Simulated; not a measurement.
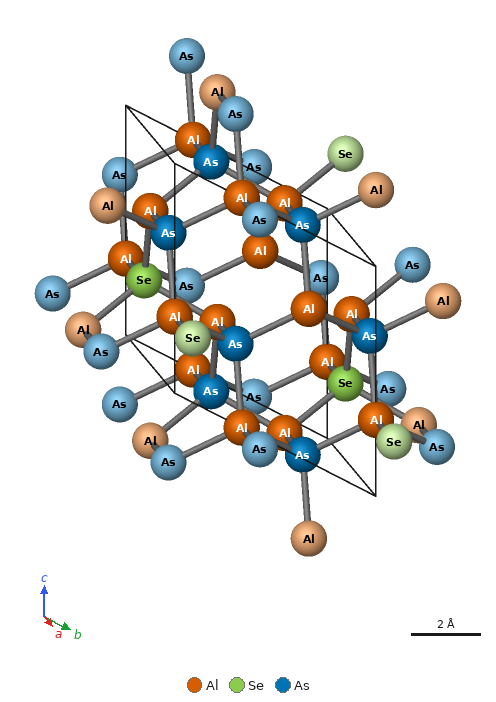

*The input geometry (ball-and-stick view of the cell of the calculation, seen slightly off an axis; neighbours outside the cell are drawn fainter). An atom can appear more than once, as a periodic image.*

# Run report: Al₆As₄Se, geometry relaxation (part 1 of 2)

System: Al₆As₄Se (defect cell, 11 atoms in the cell).
Method: DFT PBE, scalar-relativistic, plane waves, PAW, no spin polarisation.

The structure derives from a Materials Project entry. It belongs to a series of runs on one base structure; here: Se on a As site beside a As vacancy, charge +0, atoms relaxed.

### Input
```yaml
crystal:
  lattice:
    - [0.0, 0.0, 6.6411715153]
    - [6.0624807897, -3.5001749159, 0.0]
    - [0.0, 7.0003498318, 0.0]
  atoms:
    - { symbol: Al, position: [0.0006951204, 0.0, 0.3333333333] }
    - { symbol: Al, position: [0.0006951204, 0.6666666667, 0.6666666667] }
    - { symbol: Al, position: [0.0006951204, 0.3333333333, 1.0] }
    - { symbol: Al, position: [0.5006951204, 0.3333333333, 0.3333333333] }
    - { symbol: Al, position: [0.5006951204, 0.0, 0.6666666667] }
    - { symbol: Al, position: [0.5006951204, 0.6666666667, 1.0] }
    - { symbol: Se, position: [0.3753048796, 0.0, 0.3333333333] }
    - { symbol: As, position: [0.3753048796, 0.3333333333, 1.0] }
    - { symbol: As, position: [0.8753048796, 0.3333333333, 0.3333333333] }
    - { symbol: As, position: [0.8753048796, 0.0, 0.6666666667] }
    - { symbol: As, position: [0.8753048796, 0.6666666667, 1.0] }
basis:
  ecutwfc: 420
  xc_grid: 2
kpoints:
  mp_grid: { grid: [2, 3, 3], shift: [0.5, 0.0, 0.0] }
hamiltonian:
  xc: pbe
scf:
  occupations: { method: gaussian, width: 0.02 }
output:
  forces: true
  stress: false
  eigenvalues: true
  write_density: true
  write_potential: true
  elf: true
  volumetric_format: npy
relax:
  adjacent_minimum: "off"
  f_tol: 0.02
  max_steps: 60
```

Command:
```bash
dft run input.yaml --threads 4 --pin off --max-ram 10240MiB --backend cpu --events-out ev --progress --plain --runs-dir out
```

### The program's output
```
Engine: dft, x86_64-unknown-linux-gnu
Pseudopotentials: kind: paw
Pseudopotential: Al, paw, valence charge 3, recommended cutoff 420 eV (normal), Al.paw
Pseudopotential: Se, paw, valence charge 16, recommended cutoff 420 eV (normal), Se.paw
Pseudopotential: As, paw, valence charge 15, recommended cutoff 420 eV (normal), As.paw
Functional definition: PBE
  parameter kappa = 0.804
  parameter beta = 0.06672455060314922
  exchange = pbe_x(kappa = kappa, mu = beta*pi^2/3)
  correlation = pbe_c(beta = beta)
Crystal: 11 atoms, lattice volume = 281.848 Å³
Basis set: ecut = 420 eV, 5477 PW (Γ), exchange–correlation on 90×96×96 points (8 copies of the dense FFT grid, shifted against one another)
Bands: 58, of which v1, the nominal top of the filled ones, is band 47 counted from 1 (46 counted from 0)
Symmetry: 3 space group operations
Space group: P3 (ITA 143), of the structure as read, at distance tolerance 6.6e-5 Å
k-points: 5 of 18 (time reversal used)
Non-local potential: Al, projectors of the file, l = 0: 2, l = 1: 2, l = 2: 1
Non-local potential: Se, projectors of the file, l = 0: 2, l = 1: 2, l = 2: 3, l = 3: 1
Non-local potential: As, projectors of the file, l = 0: 2, l = 1: 2, l = 2: 3, l = 3: 1
PAW form: soft (Blöchl's): semilocal exchange-correlation on the pseudo side does not see the compensation charge
PAW one-centre angular grid: Al, 110 points (default); XC on 64 Gauss nodes
PAW one-centre angular grid: Se, 590 points (default); XC on 64 Gauss nodes
PAW one-centre angular grid: As, 590 points (default); XC on 64 Gauss nodes
Initial density: superposition of atomic densities (neutral atoms: chi_scale 0, normalization atom), corrected by the library's trained network
Initial wavefunctions: pseudopotential atomic-orbital guess
Functional: x = pbe(κ = 0.804, μ = 0.2195149727645171), c = pbe(β = 0.06672455060314922)
SCF iter   1: F=—  HF=-28120.014460 eV  |F-HF|=—  |Δ(HF+E_count)|=         —  Δρ=2.98e-3  dr2=5.73e-2  ethr=1.77e-3  ⟨swp⟩=7.2  Hψ=1205  notcnv=0
preconditioner: auto → Resta (q_TF=auto, 2.272 Å⁻¹)  ε∞=4.7  [insulator: Δε(μ)=0.039 eV  Ē_g=7.471 eV  σ=0.020 eV  W_gap=0.65  n_scr=58 (ndim 8)  ℏωp=14.3 eV  f_vac=0.008  D(μ)=18.58/eV (n_scr^D=198)  ε∞_Penn≈4.7]
SCF iter   2: F=—  HF=-28120.004814 eV  |F-HF|=—  |Δ(HF+E_count)|=   9.65e-3  Δρ=1.57e-3  dr2=1.45e-2  ethr=6.10e-5  ⟨swp⟩=3.0  Hψ=384  notcnv=0  defer=22
SCF iter   3: F=—  HF=-28120.003403 eV  |F-HF|=—  |Δ(HF+E_count)|=   1.41e-3  Δρ=4.31e-4  dr2=1.08e-3  ethr=1.54e-5  ⟨swp⟩=2.0  Hψ=389  notcnv=0  defer=22
SCF iter   4: F=—  HF=-28120.003569 eV  |F-HF|=—  |Δ(HF+E_count)|=   1.66e-4  Δρ=1.44e-4  dr2=1.30e-4  ethr=1.14e-6  ⟨swp⟩=2.0  Hψ=502  notcnv=0  defer=22
SCF iter   5: F=—  HF=-28120.003487 eV  |F-HF|=—  |Δ(HF+E_count)|=   8.21e-5  Δρ=6.88e-5  dr2=2.23e-5  ethr=1.39e-7  ⟨swp⟩=2.0  Hψ=502  notcnv=0  defer=22
SCF iter   6: F=-28120.003504 eV  HF=-28120.003502 eV  |F-HF|=2.13e-6  |Δ(HF+E_count)|=   1.53e-5  Δρ=2.01e-5  dr2=1.74e-6  ethr=1.06e-8  ⟨swp⟩=16.4  Hψ=2618  notcnv=0
SCF 1 converged in 6 iterations: F = -28120.003504 eV  dr2 = 1.74e-6
  greatest PAW one-centre occupation: 1.000 electrons in one spin orbital (limit 2), on the Se atom at site 6 (counted from 0), in its partial waves of l = 2
relax step   1: F+E_penalty+E_count = -28120.00350399 eV  Δ(F+E_penalty+E_count) = +0.000e0 eV  max|allowed force component| = 1.096e0 eV/Å  Δτ_max = 0.0000 Å  (6 SCF iters, dr2 threshold 1.00e-5 eV, accepted)
Initial density: handed on by an earlier stage of this run
Initial wavefunctions: those handed on with the density
iter 1 solved again at ethr=7.61e-5 eV; its pass at ethr=3.10e-3 eV (dr2=7.15e-2 eV) is discarded
SCF iter   1: F=—  HF=-28120.593484 eV  |F-HF|=—  |Δ(HF+E_count)|=         —  Δρ=4.16e-3  dr2=7.19e-2  ethr=7.61e-5  ⟨swp⟩=2.2  Hψ=1049  notcnv=0  defer=22
preconditioner: auto → Resta (q_TF=auto, 2.272 Å⁻¹)  ε∞=4.6  [insulator: Δε(μ)=0.030 eV  Ē_g=7.779 eV  σ=0.020 eV  W_gap=0.60  n_scr=58 (ndim 8)  ℏωp=14.7 eV  f_vac=0.005  D(μ)=21.42/eV (n_scr^D=228)  ε∞_Penn≈4.6]
SCF iter   2: F=—  HF=-28120.586052 eV  |F-HF|=—  |Δ(HF+E_count)|=   7.43e-3  Δρ=2.39e-3  dr2=1.67e-2  ethr=7.61e-5  ⟨swp⟩=3.0  Hψ=360  notcnv=0  defer=22
SCF iter   3: F=—  HF=-28120.586768 eV  |F-HF|=—  |Δ(HF+E_count)|=   7.16e-4  Δρ=5.57e-4  dr2=9.44e-4  ethr=1.78e-5  ⟨swp⟩=2.0  Hψ=386  notcnv=0  defer=22
SCF iter   4: F=—  HF=-28120.587009 eV  |F-HF|=—  |Δ(HF+E_count)|=   2.41e-4  Δρ=1.33e-4  dr2=7.46e-5  ethr=1.00e-6  ⟨swp⟩=2.0  Hψ=491  notcnv=0  defer=22
SCF iter   5: F=-28120.586968 eV  HF=-28120.586961 eV  |F-HF|=7.12e-6  |Δ(HF+E_count)|=   4.80e-5  Δρ=5.74e-5  dr2=9.71e-6  ethr=7.94e-8  ⟨swp⟩=18.0  Hψ=3324  notcnv=0
SCF 2 converged in 5 iterations: F = -28120.586968 eV  dr2 = 9.71e-6
relax step   2: F+E_penalty+E_count = -28120.58696799 eV  Δ(F+E_penalty+E_count) = -5.835e-1 eV  max|allowed force component| = 6.209e-1 eV/Å  Δτ_max = 0.1957 Å  (5 SCF iters, dr2 threshold 7.51e-5 eV, accepted)
SCF iter   1: F=—  HF=-28120.857602 eV  |F-HF|=—  |Δ(HF+E_count)|=         —  Δρ=4.50e-3  dr2=7.71e-2  ethr=7.48e-4  ⟨swp⟩=4.8  Hψ=799  notcnv=0  defer=7
preconditioner: auto → Resta (q_TF=auto, 2.272 Å⁻¹)  ε∞=4.7  [insulator: Δε(μ)=0.030 eV  Ē_g=7.638 eV  σ=0.020 eV  W_gap=0.61  n_scr=58 (ndim 8)  ℏωp=14.7 eV  f_vac=0.006  D(μ)=19.16/eV (n_scr^D=198)  ε∞_Penn≈4.7]
SCF iter   2: F=—  HF=-28120.848360 eV  |F-HF|=—  |Δ(HF+E_count)|=   9.24e-3  Δρ=2.49e-3  dr2=1.74e-2  ethr=8.20e-5  ⟨swp⟩=3.0  Hψ=391  notcnv=0  defer=19
SCF iter   3: F=—  HF=-28120.848742 eV  |F-HF|=—  |Δ(HF+E_count)|=   3.82e-4  Δρ=5.78e-4  dr2=9.98e-4  ethr=1.85e-5  ⟨swp⟩=2.0  Hψ=517  notcnv=0  defer=19
SCF iter   4: F=—  HF=-28120.848758 eV  |F-HF|=—  |Δ(HF+E_count)|=   1.68e-5  Δρ=1.76e-4  dr2=1.09e-4  ethr=1.06e-6  ⟨swp⟩=2.0  Hψ=481  notcnv=0  defer=19
SCF iter   5: F=-28120.848766 eV  HF=-28120.848759 eV  |F-HF|=6.82e-6  |Δ(HF+E_count)|=   7.98e-7  Δρ=5.39e-5  dr2=9.32e-6  ethr=2.56e-8  ⟨swp⟩=14.8  Hψ=2292  notcnv=0
SCF 3 converged in 5 iterations: F = -28120.848766 eV  dr2 = 9.32e-6
relax step   3: F+E_penalty+E_count = -28120.84876606 eV  Δ(F+E_penalty+E_count) = -2.618e-1 eV  max|allowed force component| = 1.933e-1 eV/Å  Δτ_max = 0.1954 Å  (5 SCF iters, dr2 threshold 2.41e-5 eV, accepted)
SCF iter   1: F=—  HF=-28120.871226 eV  |F-HF|=—  |Δ(HF+E_count)|=         —  Δρ=2.17e-3  dr2=2.25e-2  ethr=1.85e-4  ⟨swp⟩=5.0  Hψ=634  notcnv=0  defer=19
preconditioner: auto → Resta (q_TF=auto, 2.272 Å⁻¹)  ε∞=4.7  [insulator: Δε(μ)=0.080 eV  Ē_g=7.577 eV  σ=0.020 eV  W_gap=0.69  n_scr=58 (ndim 8)  ℏωp=14.7 eV  f_vac=0.007  D(μ)=19.02/eV (n_scr^D=198)  ε∞_Penn≈4.7]
SCF iter   2: F=—  HF=-28120.868271 eV  |F-HF|=—  |Δ(HF+E_count)|=   2.96e-3  Δρ=1.19e-3  dr2=4.72e-3  ethr=2.39e-5  ⟨swp⟩=2.6  Hψ=376  notcnv=0  defer=19
SCF iter   3: F=—  HF=-28120.868134 eV  |F-HF|=—  |Δ(HF+E_count)|=   1.36e-4  Δρ=2.77e-4  dr2=2.47e-4  ethr=5.02e-6  ⟨swp⟩=2.0  Hψ=365  notcnv=0  defer=19
SCF iter   4: F=—  HF=-28120.867969 eV  |F-HF|=—  |Δ(HF+E_count)|=   1.65e-4  Δρ=9.34e-5  dr2=3.19e-5  ethr=2.63e-7  ⟨swp⟩=2.0  Hψ=481  notcnv=0  defer=19
SCF iter   5: F=-28120.867960 eV  HF=-28120.867958 eV  |F-HF|=2.02e-6  |Δ(HF+E_count)|=   1.15e-5  Δρ=3.04e-5  dr2=3.28e-6  ethr=3.85e-9  ⟨swp⟩=15.4  Hψ=2598  notcnv=0
SCF 4 converged in 5 iterations: F = -28120.867960 eV  dr2 = 3.28e-6
relax step   4: F+E_penalty+E_count = -28120.86795991 eV  Δ(F+E_penalty+E_count) = -1.919e-2 eV  max|allowed force component| = 9.081e-2 eV/Å  Δτ_max = 0.0918 Å  (5 SCF iters, dr2 threshold 3.62e-6 eV, accepted)
SCF iter   1: F=—  HF=-28120.873554 eV  |F-HF|=—  |Δ(HF+E_count)|=         —  Δρ=9.73e-4  dr2=3.73e-3  ethr=2.35e-5  ⟨swp⟩=3.6  Hψ=562  notcnv=0  defer=19
preconditioner: auto → Resta (q_TF=auto, 2.272 Å⁻¹)  ε∞=4.7  [insulator: Δε(μ)=0.060 eV  Ē_g=7.598 eV  σ=0.020 eV  W_gap=0.67  n_scr=58 (ndim 8)  ℏωp=14.7 eV  f_vac=0.007  D(μ)=17.51/eV (n_scr^D=186)  ε∞_Penn≈4.7]
SCF iter   2: F=—  HF=-28120.872888 eV  |F-HF|=—  |Δ(HF+E_count)|=   6.66e-4  Δρ=4.91e-4  dr2=6.59e-4  ethr=3.97e-6  ⟨swp⟩=1.6  Hψ=346  notcnv=0  defer=19
SCF iter   3: F=—  HF=-28120.872656 eV  |F-HF|=—  |Δ(HF+E_count)|=   2.32e-4  Δρ=1.06e-4  dr2=2.89e-5  ethr=7.01e-7  ⟨swp⟩=2.0  Hψ=498  notcnv=0  defer=19
SCF iter   4: F=—  HF=-28120.872661 eV  |F-HF|=—  |Δ(HF+E_count)|=   5.06e-6  Δρ=2.74e-5  dr2=2.80e-6  ethr=3.08e-8  ⟨swp⟩=2.0  Hψ=481  notcnv=0  defer=19
SCF iter   5: F=-28120.872659 eV  HF=-28120.872659 eV  |F-HF|=2.79e-8  |Δ(HF+E_count)|=   2.57e-6  Δρ=9.26e-6  dr2=2.72e-7  ethr=8.50e-10  ⟨swp⟩=15.6  Hψ=2542  notcnv=0
SCF 5 converged in 5 iterations: F = -28120.872659 eV  dr2 = 2.72e-7
relax step   5: F+E_penalty+E_count = -28120.87265865 eV  Δ(F+E_penalty+E_count) = -4.699e-3 eV  max|allowed force component| = 1.122e-2 eV/Å  Δτ_max = 0.0252 Å  (5 SCF iters, dr2 threshold 7.99e-7 eV, accepted)
iter 1 solved again at ethr=2.80e-10 eV; its pass at ethr=3.10e-3 eV (dr2=2.64e-7 eV) is discarded
SCF iter   1: F=—  HF=-28120.872857 eV  |F-HF|=—  |Δ(HF+E_count)|=         —  Δρ=9.38e-6  dr2=2.65e-7  ethr=2.80e-10  ⟨swp⟩=1.0  Hψ=710  notcnv=0
preconditioner: auto → Resta (q_TF=auto, 2.272 Å⁻¹)  ε∞=4.7  [insulator: Δε(μ)=0.060 eV  Ē_g=7.596 eV  σ=0.020 eV  W_gap=0.67  n_scr=58 (ndim 8)  ℏωp=14.7 eV  f_vac=0.006  D(μ)=17.52/eV (n_scr^D=186)  ε∞_Penn≈4.7]
SCF iter   2: F=—  HF=-28120.872659 eV  |F-HF|=—  |Δ(HF+E_count)|=   1.98e-4  Δρ=5.65e-6  dr2=9.25e-8  ethr=1.06e-10  ⟨swp⟩=6.4  Hψ=1687  notcnv=0
SCF iter   3: F=-28120.872659 eV  HF=-28120.872659 eV  |F-HF|=7.46e-10  |Δ(HF+E_count)|=   6.13e-8  Δρ=1.62e-6  dr2=1.03e-8  ethr=9.84e-11  ⟨swp⟩=5.8  Hψ=1588  notcnv=0
SCF 6 converged in 3 iterations: F = -28120.872659 eV  dr2 = 1.03e-8
relax step   6: F+E_penalty+E_count = -28120.87265874 eV  Δ(F+E_penalty+E_count) = -8.674e-8 eV  max|allowed force component| = 1.121e-2 eV/Å  Δτ_max = 0.0000 Å  (3 SCF iters, accepted)
```

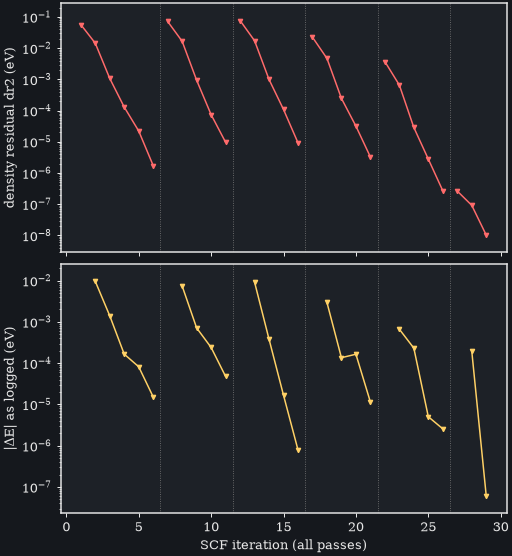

*Convergence of the self-consistent field: density residual dr2 and size of the energy change against the SCF iteration. The dotted lines part the SCF passes of the relaxation: geometry steps, rejected trials and re-solves on a re-selected basis.*

The 6 passes take 3 to 6 iterations each, 29 in all.

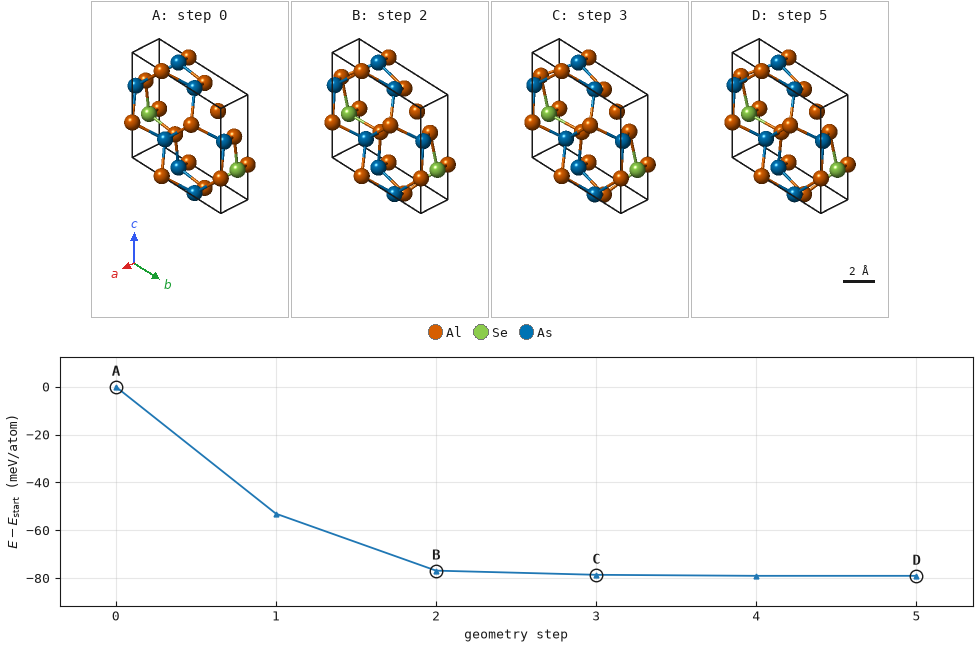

*Frames of the relaxation (ball-and-stick view of the cell of the calculation, seen slightly off an axis) above the curves, on which the letters mark them (the first geometry is step 0 here and step 1 in the log).*

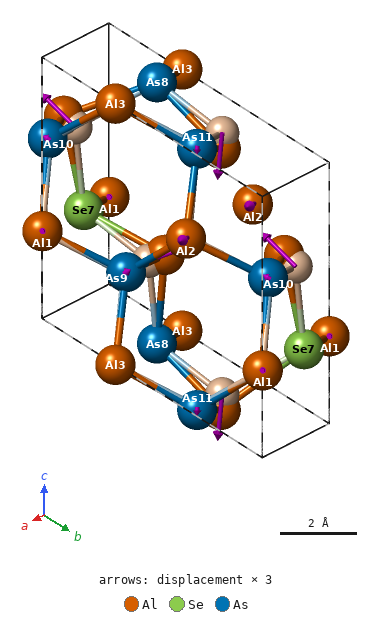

*Start (faint) and end (solid) with the displacements as pink arrows, magnified 3 times (ball-and-stick view of the cell of the calculation, seen slightly off an axis).*

The energy falls by 79.0 meV per atom in 5 geometry steps. Largest force component: 1.1 eV/Å at the start, 0.011 eV/Å at the end. The largest moves, 0.45 Å, are those of Al4, Al5 and Al6. By element the largest moves are Al 0.45 Å, As 0.08 Å. Se stays in place. The cell doesn't change. Among the contacts that change: Al4–Se7 2.478 → 2.736 Å, Al4–As8 2.478 → 2.623 Å, Al4–As9 2.488 → 2.625 Å, Al1–Se7 2.488 → 2.532 Å. Among the angles that change: Se7–Al6–As8 109.3° → 97.9°, Se7–Al6–As11 109.6° → 99.6°, As8–Al6–As11 109.6° → 101.8°. (Atoms are counted from 1 in the order of the input.)

```
SCF converged after 3 iterations
Free energy (F): -28120.872659 eV
Harris-Foulkes:  -28120.872659 eV  (|F-HF|=7.46e-10)
Internal energy: -28120.869155 eV  (E = F + TS)
E sigma→0 (E₀):  -28120.870907 eV
Entropy (-TS):   -0.003504 eV (-0.319 meV/atom)
Fermi energy:    6.112548 eV
--- Per-component energies (eV) ---
  E_band       = -1574.343372
  E_kinetic    = 648.857216
  E_local      = -12198.988377  (includes V_loc(G=0)·N_el)
  E_nonlocal   = -3215.941876
  E_hartree    = 6321.647945
  E_xc         = -649.403214
  E_vxc        = -575.634355  (∫ρ·V_xc dr)
  E_paw        = -12055.981136  (= ΣΔE_a)
  E_vpaw       = 1124.073322  (= ΣTr[D̂ρ^β])
  E_aug_tail   = -0.000574  (compensation charges beyond the density's cutoff)
  E_ewald      = -6971.059139
  E_smearing   = -0.003504  (= −TS)
  E_closure    = -0.000000  (closes the sum)
  Σ components = -28120.872659   (vs F -28120.872659, Δ=0.00e0)
```

Timing: the PBE relaxation behind this (11 atoms in its input) took 7.7 s (wall time) on 4 threads of Intel Xeon Platinum 8559C (Emerald Rapids), with a peak memory of 0.81 GiB. The host was shared with other jobs. The program was a development build.
